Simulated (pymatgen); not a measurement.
# EuGa₂: X-ray and neutron lines compared

EuGa₂, orthorhombic, space group Imma (No. 74), a = 4.646 Å, b = 7.625 Å and c = 7.638 Å. Both patterns were computed from this one structure by kinematic theory, for Cu Kα₁ radiation (1.5406 Å) and neutrons of 1.594 Å (nuclear scattering alone). The axis d doesn’t depend on the wavelength, so lines of the same planes stand at the same place.

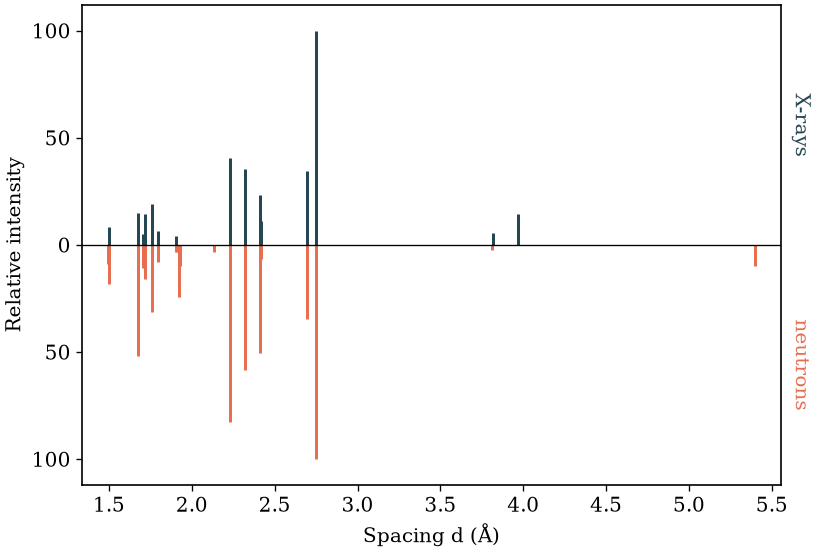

(121), at d = 2.750 Å, is the strongest line with both in the range shown. (103) goes from 41 % with X-rays to 82 % with neutrons. X-rays scatter from electrons, so Eu with 63 of them outweighs Ga with 31, and the atoms' scattering falls off towards small d. Neutrons scatter from nuclei, without such a fall-off, and with scattering lengths that have nothing to do with the number of electrons: 7.2 fm for Eu and 7.3 fm for Ga. Both patterns are scaled to their strongest line in the range shown, and some weak lines are left out.

Measured cost of the runs behind these results (pymatgen, EuGa2), all on 1 thread of AMD EPYC 7R43 (Zen 3), shared host:

| run | wall time |
| --- | --- |
| X-ray powder pattern | 2 s |
| neutron powder pattern | 2 s |
